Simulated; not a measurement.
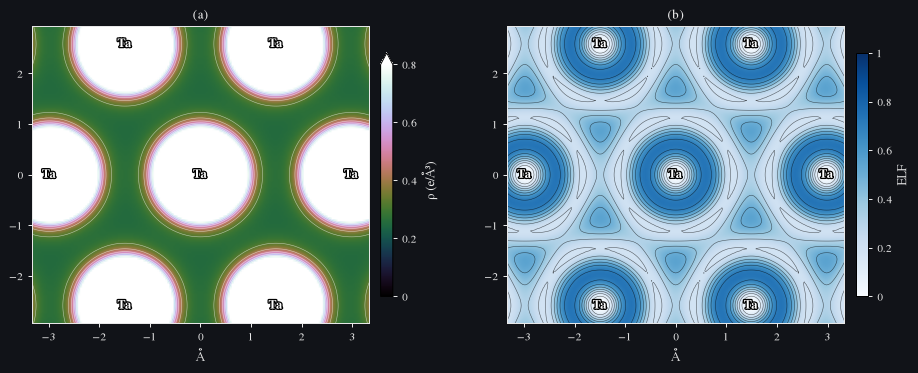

Ta. (a) valence electron density; (b) electron localisation function on the (111) plane of the conventional cell.

Space group Fm-3m.

All numbers below come from Kohn-Sham DFT of a periodic cell, PBE, built-in PAW.

In a PAW calculation such maps are meaningful between the atoms, not at the nuclei.

Input file:

```
crystal:
  lattice:
    - [0.0, 2.11, 2.11]
    - [2.11, 0.0, 2.11]
    - [2.11, 2.11, 0.0]
  atoms:
    - { symbol: Ta, position: [0.0, 0.0, 0.0] }
hamiltonian:
  xc: pbe
  pseudopotentials: { kind: paw }
kpoints:
  mp_grid: { grid: [11, 11, 11] }
scf:
  occupations: { method: gaussian, width: 0.014 }
output:
  forces: true
  stress: true
  eigenvalues: true
  write_density: true
  write_potential: true
  elf: true
  volumetric_format: npy
```

Command:

```sh
dft run input.yaml --threads 2 --pin off --max-ram 5632MiB --backend cpu --events-out ev --progress --plain --runs-dir out
```

Below, planes, directions and counts refer to the conventional cell (a = 4.22 Å, b = 4.22 Å, c = 4.22 Å, α = 90.00°, β = 90.00°, γ = 90.00°).

### Interpret the plot.

The section cuts through Ta sites.
Ta–Ta (2.98 Å): the density is about 0.27 e/Å³ at the midpoint; the ELF is about 0.30 at the midpoint.
Between the atoms the lowest density in this plane is 0.25 e/Å³.
The features right at Ta lie inside the PAW spheres, where the map follows smoothed inner orbitals and isn't to be read closely.

### Does the calculation give a band gap?

It is gapless in this calculation (a metal or semimetal).

Run time: the PBE single point behind this took 0.72 s (wall time) on 2 threads of Arm Neoverse V1, with a peak memory of 0.26 GiB. The host was shared, and the program was a development build.
